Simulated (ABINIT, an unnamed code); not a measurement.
**ZrSe2 (P-3m1): bands and cutoff in G0W0 with ABINIT**

Aim: raise bands and screening cutoff together for ZrSe2 (P-3m1) and follow gap and time.

Program: ABINIT 10.8.3. Level of theory: PBE and many-body steps on it, plane waves. Results are calculated unless marked as measured.

## 1. The starting structure

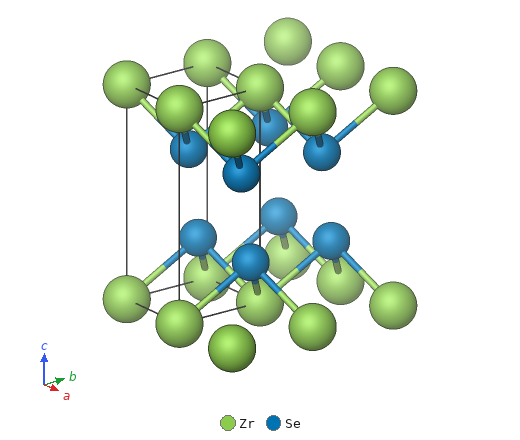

The cell as given, slightly off an axis (zirconium green, selenium blue). 2×2×1 cells are drawn. Bonds to atoms that aren't drawn are left out. Some periodic images of atoms are drawn too.

 The runs that relaxed it are not among those shown.

## 2. Empty states on the mesh, 3×3×2 mesh, 565 bands

This step: ABINIT 10.8.3; DFT, PBE, plane waves, norm-conserving pseudopotentials.

The sums over transitions need many empty states on a uniform mesh; this step solves for them.

The input, run.abi:

```
acell 3*1.0 Angstrom
rprim 
  3.765999999623 0.000000000087 0.000000000000
  -1.882999999887 3.261451670282 0.000000000000
  0.000000000000 0.000000000000 6.150000000000
ntypat 2
znucl 40 34
natom 3
typat 1 2 2
xred 
  -0.000000000000 -0.000000000000 0.000000000000
  0.666666666667 0.333333333333 0.741954167904
  0.333333333333 0.666666666667 0.258045832096
pp_dirpath "pseudos"
pseudos "Zr.upf, Se.upf"
ecut 48
ngkpt 3 3 2
nshiftk 1
shiftk 0 0 0
kptopt 1
chksymbreak 0
iscf -2
irdden 1
istwfk *1
nband 565
nbdbuf 50
tolwfr 1e-09
nstep 60
prtvol 0
indata_prefix "in"
outdata_prefix "out"
tmpdata_prefix "tmp"
```

Started as:

```sh
> OMP_NUM_THREADS=1 mpirun -n 8 abinit run.abi > log
```

Numbers of over 12 decimals in the logs are rounded to 6 here.

Log:

```text
.Version 10.8.3 of ABINIT. v10.8.2 released Aug 2026.

 Symmetries : space group P-3 m 1 (#164); Bravais hP (primitive hexag.)
[... echo of the input left out ...]
== DATASET  1 ==================================================================
-   mpi_nproc: 8, omp_nthreads: 1 (-1 if OMP is not activated)
-    --> not optimal distribution: autoparal keyword recommended in input file <--

--- !DatasetInfo
iteration_state: {dtset: 1, }
dimensions: {natom: 3, nkpt: 6, mband: 565, nsppol: 1, nspinor: 1, nspden: 1, mpw: 8104, }
cutoff_energies: {ecut:  48.0, pawecutdg:  -1.0, }
[...]
7.38575    7.39253    7.39253    7.39898    7.39898    7.40326    7.40326    7.40848
   7.40858    7.41793    7.41793    7.44854    7.46588    7.47097    7.47118    7.47290
   7.48603    7.48636    7.53331    7.54034    7.54852
 prteigrs : prtvol=0 or 1, do not print more k-points.

== END DATASET(S) ==============================================================
================================================================================

 -outvars: echo values of variables after computation  --------
            nband         565
             nkpt           6
          spgroup         164
 [... the other variables as echoed above ...]

 Calculation completed.
```

It took 20 min on 8 MPI ranks of Arm Neoverse N1, shared host; peak memory 1.2 GiB.

Numbers from this step:

| Item | Value |
| --- | --- |
| gap | 0.4748 eV |
| k of the valence top | 0, 0, 0 |
| k of the conduction bottom | 0.3333, 0, 0.5 |
| least direct gap | 1.023 eV |
| k points computed | 6 |
| lowest point of the top converged band, above the valence top | 186.9281 eV |

On this mesh the gap is 0.475 eV.

The density comes from a self-consistent run that is not shown.

## 3. Screening, 3×3×2 mesh, 90 bands, screening to 95.2 eV

The RPA dielectric matrix is built and inverted for each q.

This step: RPA screening on PBE, plane waves, norm-conserving pseudopotentials.

run.abi: that of step 2 with these lines changed.

```diff
@@ -21,10 +21,11 @@
 chksymbreak 0
-iscf -2
-irdden 1
 istwfk *1
-nband 565
-nbdbuf 50
-tolwfr 1e-09
-nstep 60
-prtvol 0
+occopt 1
+irdwfk 1
+optdriver 3
+nband 90
+ecuteps 3.5
+inclvkb 2
+awtr 1
+symchi 1
 indata_prefix "in"
```

Log:

```text
.Version 10.8.3 of ABINIT. v10.8.2 released Aug 2026.

 Symmetries : space group P-3 m 1 (#164); Bravais hP (primitive hexag.)
[... echo of the input left out ...]
== DATASET  1 ==================================================================
-   mpi_nproc: 8, omp_nthreads: 1 (-1 if OMP is not activated)

--- !DatasetInfo
iteration_state: {dtset: 1, }
dimensions: {natom: 3, nkpt: 6, mband: 90, nsppol: 1, nspinor: 1, nspden: 1, mpw: 8104, }
cutoff_energies: {ecut:  48.0, pawecutdg:  -1.0, }
electrons: {nelect:   6.00000000E+01, charge:   0.00000000E+00, occopt:   1.00000000E+00, tsmear:   1.00000000E-02, }

 SCREENING: Calculation of the susceptibility and dielectric matrices

 Based on a program developped by R.W. Godby, V. Olevano, G. Onida, and L. Reining.
 Incorporated in ABINIT by V. Olevano, G.-M. Rignanese, and M. Torrent.
.Using double precision arithmetic ; gwpc =  8

[... cell and pseudopotentials left out ...]
--------------------------------------------------------------------------------

 ==== K-mesh for the wavefunctions ====
 Number of points in the irreducible wedge :     6
[... list of points left out ...]
 Together with 12 symmetry operations and time-reversal symmetry
 yields    18 points in the full Brillouin Zone.

 ==== Q-mesh for the screening function ====
 Number of points in the irreducible wedge :     6
[... list of points left out ...]
 Together with 12 symmetry operations and time-reversal symmetry
 yields    18 points in the full Brillouin Zone.

 setmesh: FFT mesh size selected  =    25x   25x   45
          total number of points  =        28125

 vcoul_init : cutoff-mode = AUXILIARY_FUNCTION
 q-points for optical limit:   1
     1)      0.000010    0.000020    0.000030

- screening: taking advantage of time-reversal symmetry
- Maximum band index for partially occupied states nbvw = 30
- Remaining bands to be divided among processors   nbcw = 60
- Number of bands treated by each node ~7

 Number of electrons calculated from density =   60.0000; Expected =   60.0000
 average of density, n =  0.117703
 r_s =    1.2658
 omega_plasma =   33.0940 [eV]

 calculating chi0 at frequencies [eV] :
  1    0.000000E+00    0.000000E+00
  2    0.000000E+00    3.309404E+01

--------------------------------------------------------------------------------
  q-point number  1        q = ( 0.000000, 0.000000, 0.000000) [r.l.u.]
--------------------------------------------------------------------------------
[... chi0 elements left out ...]
 For q-point:  0.000010 0.000020 0.000030
  dielectric constant =  33.2261
  dielectric constant without local fields =  38.3805

  Average fulfillment of the sum rule on Im[epsilon] for q-point    1 :     33.43  [%]
[... wings left out ...]
  q-point number  2        q = ( 0.333333, 0.000000, 0.000000) [r.l.u.]
--------------------------------------------------------------------------------
[... chi0 elements left out ...]
  Average fulfillment of the sum rule on Im[epsilon] for q-point    2 :     36.27  [%]

 [... 4 further q-points ...]
```

Wall time 41 s (8 MPI ranks); peak memory 1.8 GiB.

Numbers from this step:

* ε∞ with local fields, on this mesh, along the program's q direction: 33.23
* the same without local fields: 38.38
* plasma frequency: 33.09 eV
* plane waves in the screening matrix: 147

Local fields lower ε∞ by 13 %. On a Γ-centred mesh this coarse the value itself is usually too large, while a short band sum pulls it down.

## 4. 90 bands, 95.2 eV

The self-energy is evaluated for the states that the input lists, and the levels follow from it, in one-shot runs by the linearised quasiparticle equation.

This step: G0W0 on PBE, plane waves, norm-conserving pseudopotentials.

run.abi: that of step 3 with these lines changed.

```diff
@@ -24,8 +24,17 @@
 irdwfk 1
-optdriver 3
+optdriver 4
 nband 90
+gwcalctyp 0
+ecutsigx 48
+symsigma 1
+nkptgw 2
+kptgw 
+  0.0000000000 0.0000000000 0.0000000000
+  0.3333333333 0.0000000000 0.5000000000
+bdgw 
+  28 32
+  29 32
 ecuteps 3.5
-inclvkb 2
-awtr 1
-symchi 1
+irdscr 1
+ppmodel 1
 indata_prefix "in"
```

Log:

```text
.Version 10.8.3 of ABINIT. v10.8.2 released Aug 2026.

 Symmetries : space group P-3 m 1 (#164); Bravais hP (primitive hexag.)
[... echo of the input left out ...]
== DATASET  1 ==================================================================
-   mpi_nproc: 8, omp_nthreads: 1 (-1 if OMP is not activated)

--- !DatasetInfo
iteration_state: {dtset: 1, }
dimensions: {natom: 3, nkpt: 6, mband: 90, nsppol: 1, nspinor: 1, nspden: 1, mpw: 8104, }
cutoff_energies: {ecut:  48.0, pawecutdg:  -1.0, }
electrons: {nelect:   6.00000000E+01, charge:   0.00000000E+00, occopt:   1.00000000E+00, tsmear:   1.00000000E-02, }

 SIGMA: Calculation of the GW corrections

 Based on a program developped by R.W. Godby, V. Olevano, G. Onida, and L. Reining.
 Incorporated in ABINIT by V. Olevano, G.-M. Rignanese, and M. Torrent.
.Using double precision arithmetic ; gwpc =  8

[... cell and pseudopotentials left out ...]
--------------------------------------------------------------------------------

 ==== K-mesh for the wavefunctions ====
 Number of points in the irreducible wedge :     6
[... list of points left out ...]
 Together with 12 symmetry operations and time-reversal symmetry
 yields    18 points in the full Brillouin Zone.

 ==== Q-mesh for screening function ====
 Number of points in the irreducible wedge :     6
[... list of points left out ...]
 Together with 12 symmetry operations and time-reversal symmetry
 yields    18 points in the full Brillouin Zone.

 vcoul_init : cutoff-mode = AUXILIARY_FUNCTION
 q-points for optical limit:   1
     1)      0.000010    0.000020    0.000030
 setmesh: FFT mesh size selected  =    40x   40x   75
          total number of points  =       120000

 Number of electrons calculated from density =   60.0000; Expected =   60.0000
 average of density, n =  0.117703
 r_s =    1.2658
 omega_plasma =   33.0940 [eV]

 === KS Band Gaps ===
  >>>> For spin  1
   Minimum direct gap =   1.0233 [eV], located at k-point      :   0.0000  0.0000  0.0000
   Fundamental gap    =   0.4749 [eV], Top of valence bands at :   0.0000  0.0000  0.0000
                                       Bottom of conduction at :   0.3333  0.0000  0.5000
 SIGMA fundamental parameters:
 PLASMON POLE MODEL  1
 number of plane-waves for SigmaX                 8101
 number of plane-waves for SigmaC and W            147
 number of plane-waves for wavefunctions          8101
 number of bands                                    90
 number of independent spin polarizations            1
 number of spinorial components                      1
 number of k-points in IBZ                           6
 number of q-points in IBZ                           6
 number of symmetry operations                      12
 number of k-points in BZ                           18
 number of q-points in BZ                           18
 number of frequencies for dSigma/dE                 9
 frequency step for dSigma/dE [eV]                0.25
 number of omega for Sigma on real axis              0
 max omega for Sigma on real axis  [eV]           0.00
 zcut for avoiding poles [eV]                     0.10

 EPSILON^-1 parameters (SCR file):
 dimension of the eps^-1 matrix on file            147
 dimension of the eps^-1 matrix used               147
 number of plane-waves for wavefunctions          8101
 number of bands                                    90
 number of q-points in IBZ                           6
 number of frequencies                               2
 number of real frequencies                          1
 number of imag frequencies                          1

 matrix elements of self-energy operator (all in [eV])

 Perturbative Calculation

--- !SelfEnergy_ee
iteration_state: {dtset: 1, }
kpoint     : [   0.000,    0.000,    0.000, ]
spin       : 1
KS_gap     :    1.023
QP_gap     :    1.708
Delta_QP_KS:    0.685
data: !SigmaeeData |
     Band     E0 <VxcDFT>   SigX SigC(E0)      Z dSigC/dE  Sig(E)    E-E0       E
       28   6.240 -14.863 -16.832   2.190   0.795  -0.259 -14.688   0.175   6.415
       29   6.240 -14.863 -16.832   2.190   0.795  -0.259 -14.688   0.175   6.415
       30   6.273 -14.739 -16.460   2.007   0.795  -0.258 -14.512   0.227   6.500
       31   7.296 -13.994  -8.255  -4.581   0.788  -0.269 -13.081   0.912   8.208
       32   7.296 -13.994  -8.255  -4.581   0.788  -0.269 -13.081   0.912   8.208

--- !SelfEnergy_ee
iteration_state: {dtset: 1, }
kpoint     : [   0.333,    0.000,    0.500, ]
spin       : 1
KS_gap     :    1.573
QP_gap     :    2.223
Delta_QP_KS:    0.650
data: !SigmaeeData |
     Band     E0 <VxcDFT>   SigX SigC(E0)      Z dSigC/dE  Sig(E)    E-E0       E
       29   5.056 -13.810 -15.995   2.260   0.791  -0.263 -13.750   0.059   5.116
       30   5.174 -14.126 -16.237   2.198   0.792  -0.263 -14.057   0.069   5.243
       31   6.748 -13.119  -8.209  -4.004   0.794  -0.260 -12.400   0.719   7.466
       32   8.670 -14.961  -8.756  -4.900   0.777  -0.287 -13.947   1.014   9.684

== END DATASET(S) ==============================================================
================================================================================

 -outvars: echo values of variables after computation  --------
           etotal      0.0000000000E+00
            nband          90
             nkpt           6
          spgroup         164
 [... the other variables as echoed above ...]

 Calculation completed.
```

It took 10 s on 8 MPI ranks; peak memory 1.4 GiB; 77 s of CPU time.

This step gave:

```
G0W0 gap on the points computed              : 0.9660 eV
starting gap on the mesh                     : 0.4748 eV
k of the valence top                         : 0, 0, 0
k of the conduction bottom                   : 0.3333, 0, 0.5
Z at the valence top                         : 0.795
Z at the conduction bottom                   : 0.794
least direct G0W0 gap on the computed points : 1.708 eV
```

The gap on the mesh goes from 0.47 eV to 0.97 eV, a correction of +0.49 eV.

## 5. Screening, 3×3×2 mesh, 227 bands, screening to 176.9 eV

This step: RPA screening on PBE, plane waves, norm-conserving pseudopotentials.

run.abi: that of step 4 with these lines changed.

```diff
@@ -24,17 +24,8 @@
 irdwfk 1
-optdriver 4
-nband 90
-gwcalctyp 0
-ecutsigx 48
-symsigma 1
-nkptgw 2
-kptgw 
-  0.0000000000 0.0000000000 0.0000000000
-  0.3333333333 0.0000000000 0.5000000000
-bdgw 
-  28 32
-  29 32
-ecuteps 3.5
-irdscr 1
-ppmodel 1
+optdriver 3
+nband 227
+ecuteps 6.5
+inclvkb 2
+awtr 1
+symchi 1
 indata_prefix "in"
```

Log:

```text
.Version 10.8.3 of ABINIT. v10.8.2 released Aug 2026.

 Symmetries : space group P-3 m 1 (#164); Bravais hP (primitive hexag.)
[... echo of the input left out ...]
== DATASET  1 ==================================================================
-   mpi_nproc: 8, omp_nthreads: 1 (-1 if OMP is not activated)

--- !DatasetInfo
iteration_state: {dtset: 1, }
dimensions: {natom: 3, nkpt: 6, mband: 227, nsppol: 1, nspinor: 1, nspden: 1, mpw: 8104, }
cutoff_energies: {ecut:  48.0, pawecutdg:  -1.0, }
electrons: {nelect:   6.00000000E+01, charge:   0.00000000E+00, occopt:   1.00000000E+00, tsmear:   1.00000000E-02, }

 SCREENING: Calculation of the susceptibility and dielectric matrices

 Based on a program developped by R.W. Godby, V. Olevano, G. Onida, and L. Reining.
 Incorporated in ABINIT by V. Olevano, G.-M. Rignanese, and M. Torrent.
.Using double precision arithmetic ; gwpc =  8

[... cell and pseudopotentials left out ...]
--------------------------------------------------------------------------------

 ==== K-mesh for the wavefunctions ====
 Number of points in the irreducible wedge :     6
[... list of points left out ...]
 Together with 12 symmetry operations and time-reversal symmetry
 yields    18 points in the full Brillouin Zone.

 ==== Q-mesh for the screening function ====
 Number of points in the irreducible wedge :     6
[... list of points left out ...]
 Together with 12 symmetry operations and time-reversal symmetry
 yields    18 points in the full Brillouin Zone.

 setmesh: FFT mesh size selected  =    27x   27x   50
          total number of points  =        36450

 vcoul_init : cutoff-mode = AUXILIARY_FUNCTION
 q-points for optical limit:   1
     1)      0.000010    0.000020    0.000030

- screening: taking advantage of time-reversal symmetry
- Maximum band index for partially occupied states nbvw = 30
- Remaining bands to be divided among processors   nbcw = 197
- Number of bands treated by each node ~24

 Number of electrons calculated from density =   60.0000; Expected =   60.0000
 average of density, n =  0.117703
 r_s =    1.2658
 omega_plasma =   33.0940 [eV]

 calculating chi0 at frequencies [eV] :
  1    0.000000E+00    0.000000E+00
  2    0.000000E+00    3.309404E+01

--------------------------------------------------------------------------------
  q-point number  1        q = ( 0.000000, 0.000000, 0.000000) [r.l.u.]
--------------------------------------------------------------------------------
[... chi0 elements left out ...]
 For q-point:  0.000010 0.000020 0.000030
  dielectric constant =  33.2266
  dielectric constant without local fields =  38.3943

  Average fulfillment of the sum rule on Im[epsilon] for q-point    1 :     50.90  [%]
[... wings left out ...]
  q-point number  2        q = ( 0.333333, 0.000000, 0.000000) [r.l.u.]
--------------------------------------------------------------------------------
[... chi0 elements left out ...]
  Average fulfillment of the sum rule on Im[epsilon] for q-point    2 :     52.92  [%]

 [... 4 further q-points ...]
```

Elapsed: 3 min, on 8 MPI ranks; peak memory 2.6 GiB.

Numbers from this step:

```yaml
eps_infinity_with_local_fields_on_this_mesh_along_the_program_s_q_direction: 33.23
the_same_without_local_fields: 38.39
plasma_frequency: 33.09 eV
plane_waves_in_the_screening_matrix: 391
```

[end of part 1 of 2]

[Paths, hosts, dates, memory and timing lines, banners, echoed tables and standing remarks are left out of the program output.]

[Logs are printed without paths, hosts, clocks, repeated set-up lines and the standing remarks that a program may print on its own settings, such as how far it seeks lower states.]

[Runs of the session that timed out or met a known fault of the program may be left out.]

[Hosts, paths, dates, database ids (printed as entryN), source tags and the programs' standing remarks are cut or masked in the printed files.]

[G0W0 gaps are taken among the corrected bands and points alone; a level outside them can change the order at an edge.]

[Where the unnamed code stands beside ABINIT at settings called matched, ABINIT's density can come from a denser mesh and the files from another edition; pairs whose starting gaps differed by over 0.03 eV were left out, so agreement reads better than it is.]
